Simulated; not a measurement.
# Which magnetic order has the lowest energy in EuIr₂?

EuIr₂ (space group Fd3̄m, No. 227), a = 7.634 Å. Several collinear patterns were run to self-consistency, and a Heisenberg model was made from the exchange couplings of one of them. Level: LDA+U, with U = 6 eV on Eu f.

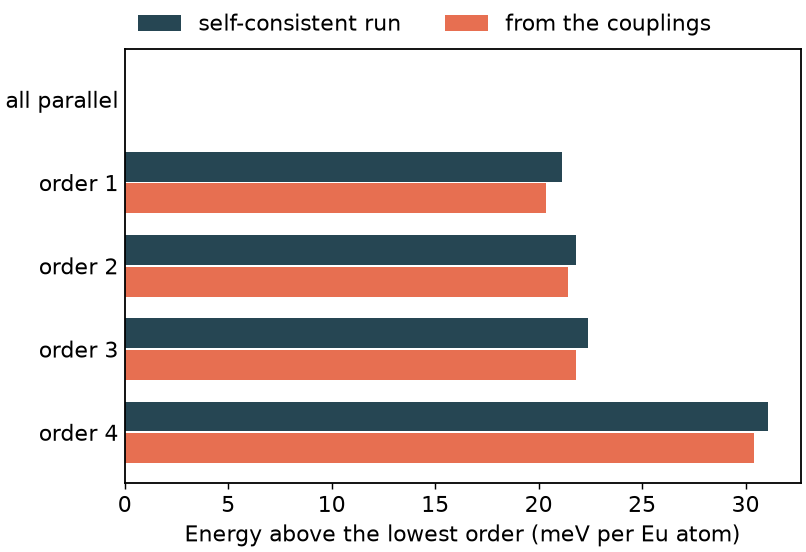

The table tells how many Eu neighbours at a given distance are antiparallel, for the strongest couplings that tell these orders apart (J in meV). Turning one neighbour from parallel to antiparallel adds 2J to the energy per atom. Other couplings, not listed, change the energies by up to 2.02 meV.

| order | of 4 at 3.31 Å (J = 1.92) | of 12 at 5.40 Å (J = 0.38) | of 12 at 6.33 Å (J = 0.56) | self-consistent (meV) | from couplings (meV) |
| --- | --- | --- | --- | --- | --- |
| all parallel | 0 | 0 | 0 | 0.00 | 0.00 |
| order 1 | 1 | 6 | 9 | 21.2 | 20.4 |
| order 2 | 3 | 6 | 3 | 21.8 | 21.4 |
| order 3 | 2 | 8 | 6 | 22.4 | 21.8 |
| order 4 | 4 | 0 | 12 | 31.1 | 30.4 |

Of the five collinear orders, the one with all moments parallel is lowest. Order 4 costs the most, 31.1 meV. Other patterns weren't tried. The couplings were taken from small rotations of the moments in the lowest state alone, yet they place the other orders to within 0.78 meV. This is the order of the calculation; it isn't set against experiment here. The cell is a computed one from the Materials Project, not a measured one.

Measured cost of the runs behind these results (LDA+U, spin-polarised, EuIr2, cutoff 420 eV), all on 4 threads of Arm Neoverse V2, shared host:

| run | atoms | k-mesh | runs | wall time |
| --- | --- | --- | --- | --- |
| SCF | 6 | 8×8×8 | 2 | 11 to 20 s each |
| SCF | 12 | 8×4×8 | 1 | 55 s |
| SCF | 12 | 8×8×4 | 2 | 55 to 56 s each |
| SCF, exchange couplings and bands, from a saved state | 6 | 8×8×8 | 1 | 28 min |

Each time is that of one step. Some steps read the files of earlier runs, which need not all be listed here.
